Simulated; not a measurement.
NdCo₅

```xyz
6
Lattice="5.0100 0.0000 0.0000 -2.5050 4.3388 0.0000 0.0000 0.0000 3.9600" Properties=species:S:1:pos:R:3 pbc="T T T"
Nd    0.0000    0.0000    0.0000
Co   -1.2525    2.1694    1.9800
Co    1.2525    2.1694    1.9800
Co    2.5050    0.0000    1.9800
Co    2.5050    1.4462    0.0000
Co    0.0000    2.8925    0.0000
```

Space group P6/mmm; computed pressure about −2 GPa in this cell; the SCF solution may not be the lowest one; no Hubbard U on the f states and no spin–orbit coupling; the program warned that a starting moment wasn't kept; spin-polarised.

Level of theory: the program Kohn-Sham DFT of a periodic cell, r2SCAN, built-in PAW.

Q: What will maps of the valence pseudo-density and spin density show?

A: Nd–Co (2.89 Å): ρ is about 0.22 e/Å³ halfway.
The spin density sits on Nd: +3.3 μB; Co: −1.9 μB (×5) in one cell of 6 atoms: ferrimagnetic (opposed moments on unlike sites) in this solution. The cell of the calculation (6 atoms) carries 4.7 μB of net spin moment.

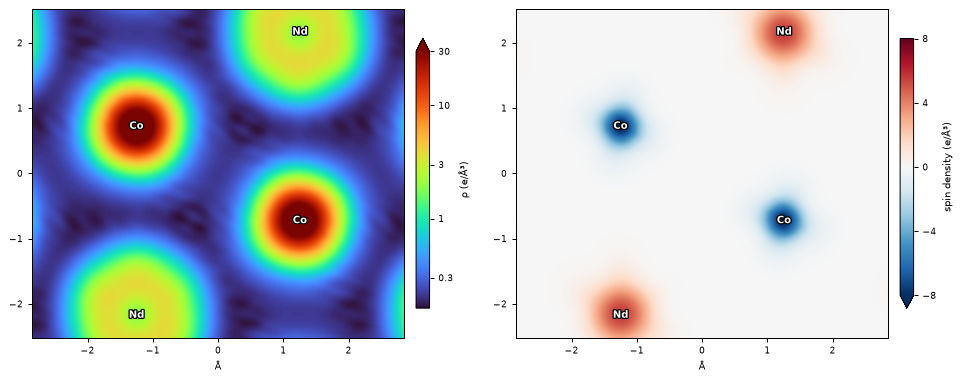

Computed valence pseudo-density and spin density on the (001) plane of the conventional cell, in this order. 

The density is the valence pseudo-density of a PAW calculation; it isn't the true density close to the nuclei.

Time and hardware: the r2SCAN band structure behind this (6 atoms in its input) took 12 min (wall time) on 2 threads of Intel Xeon 6975P-C (Granite Rapids), with a peak memory of 3 GiB. Launch command: `dft run input.yaml --threads 2 --pin off --max-ram 5632MiB --backend cpu --events-out ev --progress --plain --runs-dir out`. The host was shared with other jobs. The program was a development build.
